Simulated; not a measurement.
**Geometry relaxation of ZrSe (part 1 of 2)**

- system: ZrSe (slab, 10 atoms in the cell)
- method: DFT PBE, scalar-relativistic, plane waves, PAW, no spin polarisation

The structure derives from a Materials Project entry. The input holds or restrains some coordinates. Forces given for the steps count only the free coordinates. It belongs to a series of runs on one base structure; here: clean surface, atoms relaxed.

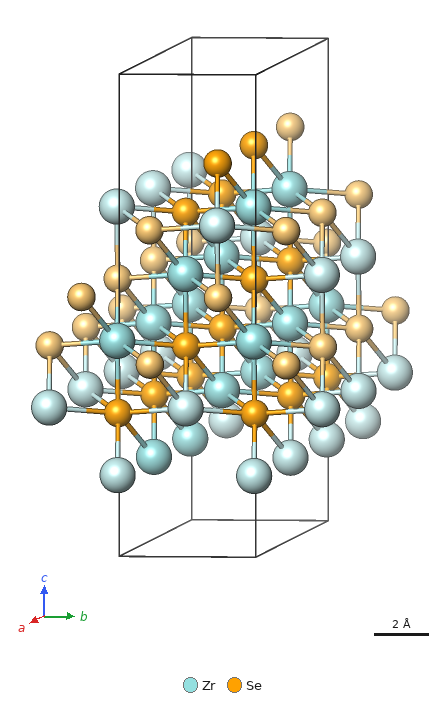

Figure 1. The structure as given in the input (ball-and-stick view of the 2 × 1 repeat of the cell, with the vacuum cut short, seen slightly off an axis; neighbours outside the cell are drawn fainter). An atom can appear more than once, as a periodic image.

Input:
```yaml
crystal:
  lattice:
    - [3.57758974, 0.0, 0.0]
    - [-1.78879487, 4.77151356, 0.0]
    - [0.0, 0.0, 28.3886263538]
  atoms:
    - { symbol: Zr, position: [0.57027142, 0.14054285, 0.2994156848] }
    - { symbol: Se, position: [0.99594999, 0.99189998, 0.3685826943] }
    - { symbol: Zr, position: [0.2810857, 0.5621714, 0.38241609] }
    - { symbol: Se, position: [0.70676427, 0.41352853, 0.4515830995] }
    - { symbol: Zr, position: [0.99189997, 0.98379995, 0.4654164952] }
    - { symbol: Se, position: [0.41757855, 0.83515708, 0.5345835048] }
    - { symbol: Zr, position: [0.70271425, 0.4054285, 0.5484169005] }
    - { symbol: Se, position: [0.12839282, 0.25678563, 0.61758391] }
    - { symbol: Zr, position: [0.41352852, 0.82705705, 0.6314173057] }
    - { symbol: Se, position: [0.8392071, 0.67841418, 0.7005843152] }
basis:
  ecutwfc: 420.0
  fft_grid_basis: typed
kpoints:
  mp_grid: { grid: [8, 6, 1] }
hamiltonian:
  xc: pbe
  pseudopotentials: { kind: paw }
scf:
  occupations: { method: gaussian, width: 0.05 }
output:
  forces: true
  eigenvalues: true
efield:
  axis: 3
  dipole_correction: true
  ramp_width: 0.04
relax:
  adjacent_minimum: "off"
  f_tol: 0.04
  max_steps: 40
  constraints: [{ sites: [0, 1, 2, 3, 4] }]
```

Hardware: 2 threads of AMD EPYC (Zen 5), 64 GiB of memory available, shared host.

Launch command:
```bash
dft run input.yaml --threads 2 --pin off --max-ram 4423MiB --backend cpu --events-out ev --progress --plain --runs-dir out
```

Log:
```
Warning: crystal.symmetry: narrowed to the stabiliser of the k-point mesh — unitary ops 2 → 1; excluded 1 operation that carries a point of the 8×6×1 mesh (shift [0, 0, 0]) off the mesh (the run samples exactly the mesh kpoints.mp_grid names, as under crystal.symmetry.detect: false, and its converged state has the mesh's symmetry, not the crystal's; ε∞, the Born charges and the force constants of a linear response (`dielectric:` by the response, `phonons.method: dfpt`) are averaged over those of the crystal's operations that the state keeps within a tolerance, where `mesh_tensors`, `unaveraged_element` or `gamma_mean_max_change_ev_ang2` stands beside them; a row that `dielectric.field_direction` solves alone is averaged likewise, with nothing beside; a Γ-centred mesh of equal divisions is mapped onto itself by every operation and keeps the whole group, as does a half-shifted one under kpoints.further_shifts: images)
Engine: dft, x86_64-unknown-linux-gnu
Pseudopotentials: kind: paw
Pseudopotential: Zr, paw, valence charge 12, recommended cutoff 420 eV (normal), Zr.paw
Pseudopotential: Se, paw, valence charge 16, recommended cutoff 420 eV (normal), Se.paw
Functional definition: PBE
  parameter kappa = 0.804
  parameter beta = 0.06672455060314922
  exchange = pbe_x(kappa = kappa, mu = beta*pi^2/3)
  correlation = pbe_c(beta = beta)
Crystal: 10 atoms, lattice volume = 484.609 Å³
Basis set: ecut = 420 eV, 9397 PW (Γ), exchange–correlation on 48×72×384 points (8 copies of the dense FFT grid, shifted against one another)
Bands: 84, of which v1, the nominal top of the filled ones, is band 70 counted from 1 (69 counted from 0)
Symmetry: 1 space group operations
k-points: 26 of 48 (time reversal used)
Non-local potential: Zr, projectors of the file, l = 0: 3, l = 1: 2, l = 2: 2, l = 3: 2
Non-local potential: Se, projectors of the file, l = 0: 2, l = 1: 2, l = 2: 3, l = 3: 1
PAW form: soft (Blöchl's): semilocal exchange-correlation on the pseudo side does not see the compensation charge
PAW one-centre angular grid: Zr, 590 points (default); XC on 64 Gauss nodes
PAW one-centre angular grid: Se, 590 points (default); XC on 64 Gauss nodes
Initial density: superposition of atomic densities (neutral atoms: chi_scale 0, normalization atom), corrected by the library's trained network
Initial wavefunctions: pseudopotential atomic-orbital guess
Functional: x = pbe(κ = 0.804, μ = 0.2195149727645171), c = pbe(β = 0.06672455060314922)
SCF iter   1: F=—  HF=-48273.193326 eV  |F-HF|=—  |Δ(HF+E_count)|=         —  Δρ=4.09e-3  dr2=2.44e-1  ethr=1.77e-3  p=-0.270 e·Å  D=-1.01e-1 V/Å  ΔV_dip=2.86 eV  dr2_dipole=1.19e-1  V_vac-E_F(+/−)=6.12/3.26 eV  ⟨swp⟩=7.2  Hψ=8141  notcnv=0  defer=25
efield: sawtooth ramp at fractional position 0.9800 (placed from the atoms, in the widest stretch of the axis that holds none; the zero of the levels goes with the place), width 0.0400; the density the first Hamiltonian is built on has a dipole p = -0.270 e·Å; the dipole correction subtracts the counter field D = -1.01e-1 V/Å, which shifts the + side's vacuum level by +2.86 eV against the − side's; the planar-averaged density in the ramp window peaks in size at 1.7e-5 e/Å³
preconditioner: auto → LDOS  [metal: Δε(μ)=0.004 eV  Ē_g=6.854 eV  σ=0.050 eV  W_gap=0.05  n_scr=98 (ndim 8)  ℏωp=11.9 eV  f_vac=0.503  D(μ)=11.01/eV (n_scr^D=72)  β→1.0]
SCF iter   2: F=—  HF=-48273.191864 eV  |F-HF|=—  |Δ(HF+E_count)|=   1.46e-3  Δρ=1.58e-3  dr2=9.16e-2  ethr=1.75e-4  p=-0.267 e·Å  D=-9.97e-2 V/Å  ΔV_dip=2.83 eV  dr2_dipole=4.20e-2  V_vac-E_F(+/−)=6.09/3.26 eV  ⟨swp⟩=2.0  Hψ=3529  notcnv=0  defer=177
SCF iter   3: F=—  HF=-48273.192685 eV  |F-HF|=—  |Δ(HF+E_count)|=   8.22e-4  Δρ=1.02e-3  dr2=1.34e-2  ethr=6.55e-5  p=-0.269 e·Å  D=-1.01e-1 V/Å  ΔV_dip=2.86 eV  dr2_dipole=5.60e-4  V_vac-E_F(+/−)=6.08/3.22 eV  ⟨swp⟩=2.0  Hψ=2914  notcnv=0  defer=177
SCF iter   4: F=—  HF=-48273.190685 eV  |F-HF|=—  |Δ(HF+E_count)|=   2.00e-3  Δρ=2.78e-4  dr2=1.34e-3  ethr=9.57e-6  p=-0.269 e·Å  D=-1.00e-1 V/Å  ΔV_dip=2.85 eV  dr2_dipole=4.87e-6  V_vac-E_F(+/−)=6.06/3.21 eV  ⟨swp⟩=2.2  Hψ=3104  notcnv=0  defer=177
SCF iter   5: F=—  HF=-48273.190707 eV  |F-HF|=—  |Δ(HF+E_count)|=   2.16e-5  Δρ=1.17e-4  dr2=3.43e-4  ethr=9.55e-7  p=-0.269 e·Å  D=-1.01e-1 V/Å  ΔV_dip=2.86 eV  dr2_dipole=3.35e-5  V_vac-E_F(+/−)=6.06/3.20 eV  ⟨swp⟩=2.2  Hψ=2677  notcnv=0  defer=177
SCF iter   6: F=—  HF=-48273.190729 eV  |F-HF|=—  |Δ(HF+E_count)|=   2.20e-5  Δρ=6.11e-5  dr2=1.48e-4  ethr=2.45e-7  p=-0.270 e·Å  D=-1.01e-1 V/Å  ΔV_dip=2.86 eV  dr2_dipole=5.19e-6  V_vac-E_F(+/−)=6.05/3.19 eV  ⟨swp⟩=2.0  Hψ=2532  notcnv=0  defer=177
SCF iter   7: F=-48273.190704 eV  HF=-48273.190728 eV  |F-HF|=2.37e-5  |Δ(HF+E_count)|=   6.65e-7  Δρ=2.63e-5  dr2=2.59e-5  ethr=2.86e-8  p=-0.270 e·Å  D=-1.01e-1 V/Å  ΔV_dip=2.86 eV  dr2_dipole=1.56e-6  V_vac-E_F(+/−)=6.05/3.19 eV  ⟨swp⟩=11.1  Hψ=9183  notcnv=0
SCF 1 converged in 7 iterations: F = -48273.190704 eV  dr2 = 2.59e-5
  greatest PAW one-centre occupation: 1.000 electrons in one spin orbital (limit 2), on the Se atom at site 1 (counted from 0), in its partial waves of l = 2
relax step   1: F+E_penalty+E_count = -48273.19070415 eV  Δ(F+E_penalty+E_count) = +0.000e0 eV  max|allowed force component| = 2.325e0 eV/Å  Δτ_max = 0.0000 Å  (7 SCF iters, dr2 threshold 4.00e-5 eV, accepted)
Initial density: handed on by an earlier stage of this run
Initial wavefunctions: those handed on with the density
iter 1 solved again at ethr=2.85e-3 eV; its pass at ethr=3.10e-3 eV (dr2=4.00e0 eV) is discarded
SCF iter   1: F=—  HF=-48273.648957 eV  |F-HF|=—  |Δ(HF+E_count)|=         —  Δρ=6.16e-3  dr2=3.99e0  ethr=2.85e-3  p=-0.270 e·Å  D=-1.01e-1 V/Å  ΔV_dip=2.86 eV  dr2_dipole=2.70e0  V_vac-E_F(+/−)=5.95/3.09 eV  ⟨swp⟩=1.0  Hψ=7223  notcnv=0  defer=6
efield: sawtooth ramp at fractional position 0.9800 (handed on by an earlier solve), width 0.0400; the density the first Hamiltonian is built on has a dipole p = -0.270 e·Å; the dipole correction subtracts the counter field D = -1.01e-1 V/Å, which shifts the + side's vacuum level by +2.86 eV against the − side's; the planar-averaged density in the ramp window peaks in size at 6.8e-6 e/Å³
preconditioner: auto → LDOS  [metal: Δε(μ)=0.011 eV  Ē_g=6.911 eV  σ=0.050 eV  W_gap=0.12  n_scr=98 (ndim 8)  ℏωp=11.9 eV  f_vac=0.504  D(μ)=6.72/eV (n_scr^D=28)  β→1.0]
SCF iter   2: F=—  HF=-48273.575652 eV  |F-HF|=—  |Δ(HF+E_count)|=   7.33e-2  Δρ=2.80e-3  dr2=1.45e-1  ethr=2.85e-3  p=-0.197 e·Å  D=-7.37e-2 V/Å  ΔV_dip=2.09 eV  dr2_dipole=9.07e-3  V_vac-E_F(+/−)=5.20/3.11 eV  ⟨swp⟩=2.0  Hψ=2385  notcnv=0  defer=6
SCF iter   3: F=—  HF=-48273.574103 eV  |F-HF|=—  |Δ(HF+E_count)|=   1.55e-3  Δρ=2.23e-3  dr2=1.35e-1  ethr=1.03e-4  p=-0.227 e·Å  D=-8.47e-2 V/Å  ΔV_dip=2.40 eV  dr2_dipole=1.04e-3  V_vac-E_F(+/−)=5.58/3.17 eV  ⟨swp⟩=3.0  Hψ=4264  notcnv=0  defer=167
SCF iter   4: F=—  HF=-48273.553906 eV  |F-HF|=—  |Δ(HF+E_count)|=   2.02e-2  Δρ=3.85e-4  dr2=2.22e-3  ethr=9.61e-5  p=-0.207 e·Å  D=-7.72e-2 V/Å  ΔV_dip=2.19 eV  dr2_dipole=5.15e-5  V_vac-E_F(+/−)=5.36/3.17 eV  ⟨swp⟩=2.0  Hψ=2766  notcnv=0  defer=167
SCF iter   5: F=—  HF=-48273.553993 eV  |F-HF|=—  |Δ(HF+E_count)|=   8.66e-5  Δρ=1.68e-4  dr2=4.05e-4  ethr=1.59e-6  p=-0.206 e·Å  D=-7.69e-2 V/Å  ΔV_dip=2.18 eV  dr2_dipole=2.62e-5  V_vac-E_F(+/−)=5.35/3.17 eV  ⟨swp⟩=2.7  Hψ=2853  notcnv=0  defer=168
SCF iter   6: F=-48273.553976 eV  HF=-48273.553999 eV  |F-HF|=2.25e-5  |Δ(HF+E_count)|=   5.81e-6  Δρ=6.49e-5  dr2=4.84e-5  ethr=7.14e-8  p=-0.205 e·Å  D=-7.67e-2 V/Å  ΔV_dip=2.18 eV  dr2_dipole=4.43e-7  V_vac-E_F(+/−)=5.35/3.17 eV  ⟨swp⟩=11.3  Hψ=10077  notcnv=0
SCF 2 converged in 6 iterations: F = -48273.553976 eV  dr2 = 4.84e-5
relax step   2: F+E_penalty+E_count = -48273.55397624 eV  Δ(F+E_penalty+E_count) = -3.633e-1 eV  max|allowed force component| = 6.794e-1 eV/Å  Δτ_max = 0.1905 Å  (6 SCF iters, dr2 threshold 1.00e-4 eV, accepted)
iter 1 solved again at ethr=1.07e-4 eV; its pass at ethr=3.10e-3 eV (dr2=1.50e-1 eV) is discarded
SCF iter   1: F=—  HF=-48273.612111 eV  |F-HF|=—  |Δ(HF+E_count)|=         —  Δρ=2.95e-3  dr2=1.41e-1  ethr=1.07e-4  p=-0.205 e·Å  D=-7.67e-2 V/Å  ΔV_dip=2.18 eV  dr2_dipole=3.34e-3  V_vac-E_F(+/−)=5.34/3.16 eV  ⟨swp⟩=2.0  Hψ=6601  notcnv=0  defer=172
efield: sawtooth ramp at fractional position 0.9800 (handed on by an earlier solve), width 0.0400; the density the first Hamiltonian is built on has a dipole p = -0.205 e·Å; the dipole correction subtracts the counter field D = -7.67e-2 V/Å, which shifts the + side's vacuum level by +2.18 eV against the − side's; the planar-averaged density in the ramp window peaks in size at 4.3e-6 e/Å³
preconditioner: auto → LDOS  [metal: Δε(μ)=0.038 eV  Ē_g=6.927 eV  σ=0.050 eV  W_gap=0.38  n_scr=98 (ndim 8)  ℏωp=11.9 eV  f_vac=0.502  D(μ)=3.85/eV (n_scr^D=10)  β→1.0]
SCF iter   2: F=—  HF=-48273.631523 eV  |F-HF|=—  |Δ(HF+E_count)|=   1.94e-2  Δρ=3.37e-3  dr2=2.61e-1  ethr=1.01e-4  p=-0.243 e·Å  D=-9.09e-2 V/Å  ΔV_dip=2.58 eV  dr2_dipole=1.37e-2  V_vac-E_F(+/−)=5.76/3.18 eV  ⟨swp⟩=3.1  Hψ=3607  notcnv=0  defer=172
SCF iter   3: F=—  HF=-48273.594559 eV  |F-HF|=—  |Δ(HF+E_count)|=   3.70e-2  Δρ=3.63e-4  dr2=7.65e-4  ethr=1.01e-4  p=-0.216 e·Å  D=-8.06e-2 V/Å  ΔV_dip=2.29 eV  dr2_dipole=3.08e-4  V_vac-E_F(+/−)=5.46/3.18 eV  ⟨swp⟩=2.1  Hψ=3020  notcnv=0  defer=172
SCF iter   4: F=—  HF=-48273.594869 eV  |F-HF|=—  |Δ(HF+E_count)|=   3.09e-4  Δρ=1.38e-4  dr2=1.83e-4  ethr=5.47e-7  p=-0.213 e·Å  D=-7.96e-2 V/Å  ΔV_dip=2.26 eV  dr2_dipole=2.65e-5  V_vac-E_F(+/−)=5.44/3.18 eV  ⟨swp⟩=3.0  Hψ=3855  notcnv=0  defer=172
SCF iter   5: F=-48273.594847 eV  HF=-48273.594845 eV  |F-HF|=2.12e-6  |Δ(HF+E_count)|=   2.35e-5  Δρ=3.64e-5  dr2=6.64e-6  ethr=2.06e-8  p=-0.213 e·Å  D=-7.96e-2 V/Å  ΔV_dip=2.26 eV  dr2_dipole=4.78e-7  V_vac-E_F(+/−)=5.44/3.18 eV  ⟨swp⟩=11.6  Hψ=11138  notcnv=0
SCF 3 converged in 5 iterations: F = -48273.594847 eV  dr2 = 6.64e-6
relax step   3: F+E_penalty+E_count = -48273.59484716 eV  Δ(F+E_penalty+E_count) = -4.087e-2 eV  max|allowed force component| = 1.927e-1 eV/Å  Δτ_max = 0.1919 Å  (5 SCF iters, dr2 threshold 2.89e-5 eV, accepted)
SCF iter   1: F=—  HF=-48273.611889 eV  |F-HF|=—  |Δ(HF+E_count)|=         —  Δρ=2.98e-3  dr2=6.76e-2  ethr=1.12e-3  p=-0.213 e·Å  D=-7.96e-2 V/Å  ΔV_dip=2.26 eV  dr2_dipole=2.69e-3  V_vac-E_F(+/−)=5.44/3.19 eV  ⟨swp⟩=3.5  Hψ=4275  notcnv=0  defer=167
efield: sawtooth ramp at fractional position 0.9800 (handed on by an earlier solve), width 0.0400; the density the first Hamiltonian is built on has a dipole p = -0.213 e·Å; the dipole correction subtracts the counter field D = -7.96e-2 V/Å, which shifts the + side's vacuum level by +2.26 eV against the − side's; the planar-averaged density in the ramp window peaks in size at 5.1e-6 e/Å³
preconditioner: auto → LDOS  [metal: Δε(μ)=0.022 eV  Ē_g=6.916 eV  σ=0.050 eV  W_gap=0.24  n_scr=98 (ndim 8)  ℏωp=11.9 eV  f_vac=0.502  D(μ)=4.08/eV (n_scr^D=10)  β→1.0]
SCF iter   2: F=—  HF=-48273.610701 eV  |F-HF|=—  |Δ(HF+E_count)|=   1.19e-3  Δρ=1.74e-3  dr2=5.59e-2  ethr=4.83e-5  p=-0.207 e·Å  D=-7.72e-2 V/Å  ΔV_dip=2.19 eV  dr2_dipole=8.56e-3  V_vac-E_F(+/−)=5.37/3.18 eV  ⟨swp⟩=3.0  Hψ=3731  notcnv=0  defer=180
SCF iter   3: F=—  HF=-48273.602110 eV  |F-HF|=—  |Δ(HF+E_count)|=   8.59e-3  Δρ=5.62e-4  dr2=6.65e-3  ethr=3.99e-5  p=-0.215 e·Å  D=-8.01e-2 V/Å  ΔV_dip=2.28 eV  dr2_dipole=1.39e-5  V_vac-E_F(+/−)=5.46/3.18 eV  ⟨swp⟩=2.0  Hψ=2810  notcnv=0  defer=180
SCF iter   4: F=—  HF=-48273.601550 eV  |F-HF|=—  |Δ(HF+E_count)|=   5.60e-4  Δρ=2.18e-4  dr2=1.31e-3  ethr=4.75e-6  p=-0.211 e·Å  D=-7.88e-2 V/Å  ΔV_dip=2.24 eV  dr2_dipole=7.15e-5  V_vac-E_F(+/−)=5.42/3.18 eV  ⟨swp⟩=2.3  Hψ=2551  notcnv=0  defer=180
SCF iter   5: F=—  HF=-48273.601644 eV  |F-HF|=—  |Δ(HF+E_count)|=   9.34e-5  Δρ=5.06e-5  dr2=2.73e-5  ethr=9.35e-7  p=-0.212 e·Å  D=-7.93e-2 V/Å  ΔV_dip=2.25 eV  dr2_dipole=4.21e-6  V_vac-E_F(+/−)=5.43/3.18 eV  ⟨swp⟩=2.0  Hψ=2720  notcnv=0  defer=180
SCF iter   6: F=—  HF=-48273.601641 eV  |F-HF|=—  |Δ(HF+E_count)|=   2.93e-6  Δρ=1.94e-5  dr2=5.71e-6  ethr=1.95e-8  p=-0.213 e·Å  D=-7.94e-2 V/Å  ΔV_dip=2.25 eV  dr2_dipole=2.48e-7  V_vac-E_F(+/−)=5.43/3.18 eV  ⟨swp⟩=2.8  Hψ=2917  notcnv=0  defer=180
SCF iter   7: F=-48273.601641 eV  HF=-48273.601641 eV  |F-HF|=3.45e-7  |Δ(HF+E_count)|=   7.05e-7  Δρ=6.85e-6  dr2=5.95e-7  ethr=2.13e-9  p=-0.213 e·Å  D=-7.94e-2 V/Å  ΔV_dip=2.25 eV  dr2_dipole=1.17e-7  V_vac-E_F(+/−)=5.43/3.18 eV  ⟨swp⟩=11.6  Hψ=9154  notcnv=0
SCF 4 converged in 7 iterations: F = -48273.601641 eV  dr2 = 5.95e-7
relax step   4: F+E_penalty+E_count = -48273.60164097 eV  Δ(F+E_penalty+E_count) = -6.794e-3 eV  max|allowed force component| = 7.064e-2 eV/Å  Δτ_max = 0.1381 Å  (7 SCF iters, dr2 threshold 2.99e-6 eV, accepted)
SCF iter   1: F=—  HF=-48273.604665 eV  |F-HF|=—  |Δ(HF+E_count)|=         —  Δρ=1.10e-3  dr2=8.42e-3  ethr=6.55e-5  p=-0.213 e·Å  D=-7.94e-2 V/Å  ΔV_dip=2.25 eV  dr2_dipole=1.71e-3  V_vac-E_F(+/−)=5.43/3.18 eV  ⟨swp⟩=3.0  Hψ=3773  notcnv=0  defer=176
efield: sawtooth ramp at fractional position 0.9800 (handed on by an earlier solve), width 0.0400; the density the first Hamiltonian is built on has a dipole p = -0.213 e·Å; the dipole correction subtracts the counter field D = -7.94e-2 V/Å, which shifts the + side's vacuum level by +2.25 eV against the − side's; the planar-averaged density in the ramp window peaks in size at 4.3e-6 e/Å³
preconditioner: auto → LDOS  [metal: Δε(μ)=0.034 eV  Ē_g=6.927 eV  σ=0.050 eV  W_gap=0.36  n_scr=98 (ndim 8)  ℏωp=11.9 eV  f_vac=0.503  D(μ)=3.84/eV (n_scr^D=10)  β→1.0]
SCF iter   2: F=—  HF=-48273.604786 eV  |F-HF|=—  |Δ(HF+E_count)|=   1.21e-4  Δρ=5.11e-4  dr2=5.37e-3  ethr=6.02e-6  p=-0.211 e·Å  D=-7.86e-2 V/Å  ΔV_dip=2.23 eV  dr2_dipole=7.38e-4  V_vac-E_F(+/−)=5.41/3.18 eV  ⟨swp⟩=2.4  Hψ=3939  notcnv=0  defer=176
SCF iter   3: F=—  HF=-48273.604011 eV  |F-HF|=—  |Δ(HF+E_count)|=   7.75e-4  Δρ=2.01e-4  dr2=8.00e-4  ethr=3.84e-6  p=-0.212 e·Å  D=-7.91e-2 V/Å  ΔV_dip=2.24 eV  dr2_dipole=8.06e-6  V_vac-E_F(+/−)=5.42/3.18 eV  ⟨swp⟩=2.0  Hψ=2624  notcnv=0  defer=176
SCF iter   4: F=—  HF=-48273.603909 eV  |F-HF|=—  |Δ(HF+E_count)|=   1.02e-4  Δρ=5.91e-5  dr2=5.23e-5  ethr=5.71e-7  p=-0.212 e·Å  D=-7.91e-2 V/Å  ΔV_dip=2.25 eV  dr2_dipole=9.27e-7  V_vac-E_F(+/−)=5.43/3.18 eV  ⟨swp⟩=2.2  Hψ=2715  notcnv=0  defer=176
SCF iter   5: F=—  HF=-48273.604126 eV  |F-HF|=—  |Δ(HF+E_count)|=   2.17e-4  Δρ=2.24e-5  dr2=9.62e-6  ethr=3.73e-8  p=-0.212 e·Å  D=-7.91e-2 V/Å  ΔV_dip=2.24 eV  dr2_dipole=1.70e-7  V_vac-E_F(+/−)=5.42/3.18 eV  ⟨swp⟩=3.0  Hψ=2820  notcnv=0  defer=176
SCF iter   6: F=—  HF=-48273.604126 eV  |F-HF|=—  |Δ(HF+E_count)|=   1.66e-7  Δρ=6.91e-6  dr2=4.61e-7  ethr=6.87e-9  p=-0.212 e·Å  D=-7.91e-2 V/Å  ΔV_dip=2.25 eV  dr2_dipole=1.10e-7  V_vac-E_F(+/−)=5.42/3.18 eV  ⟨swp⟩=2.0  Hψ=2602  notcnv=0  defer=176
SCF iter   7: F=—  HF=-48273.604126 eV  |F-HF|=—  |Δ(HF+E_count)|=   1.92e-7  Δρ=3.40e-6  dr2=1.82e-7  ethr=7.14e-11  p=-0.212 e·Å  D=-7.91e-2 V/Å  ΔV_dip=2.25 eV  dr2_dipole=6.38e-10  V_vac-E_F(+/−)=5.42/3.18 eV  ⟨swp⟩=12.5  Hψ=9947  notcnv=0
SCF iter   8: F=-48273.604127 eV  HF=-48273.604127 eV  |F-HF|=2.23e-9  |Δ(HF+E_count)|=   4.36e-8  Δρ=9.69e-7  dr2=1.13e-8  ethr=7.14e-11  p=-0.212 e·Å  D=-7.91e-2 V/Å  ΔV_dip=2.25 eV  dr2_dipole=2.26e-9  V_vac-E_F(+/−)=5.42/3.18 eV  ⟨swp⟩=4.1  Hψ=6484  notcnv=0
SCF 5 converged in 8 iterations: F = -48273.604127 eV  dr2 = 1.13e-8
relax step   5: F+E_penalty+E_count = -48273.60412654 eV  Δ(F+E_penalty+E_count) = -2.486e-3 eV  max|allowed force component| = 1.955e-2 eV/Å  Δτ_max = 0.0419 Å  (8 SCF iters, accepted)
```

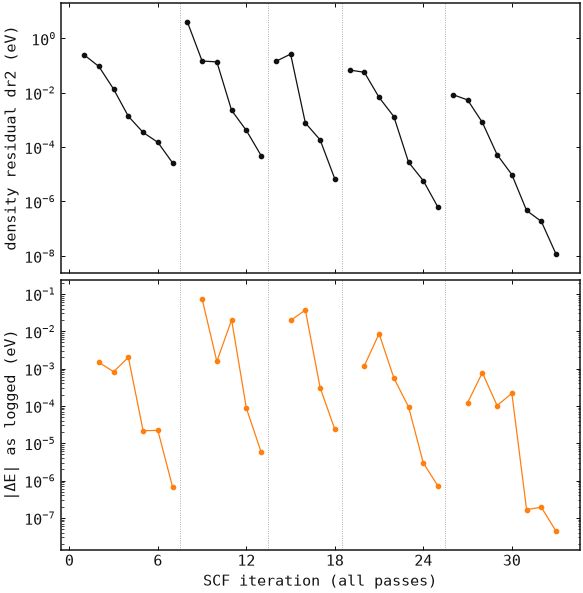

Figure 2. Convergence of the self-consistent field: density residual dr2 and size of the energy change against the SCF iteration. The dotted lines part the SCF passes of the relaxation: geometry steps, rejected trials and re-solves on a re-selected basis. The 5 passes take 5 to 8 iterations each, 33 in all.

Run time: the PBE relaxation behind this (10 atoms in its input) took 98 s (wall time) on 2 threads of AMD EPYC 9R45 (Zen 5). The machine was shared, and the program was a development build.
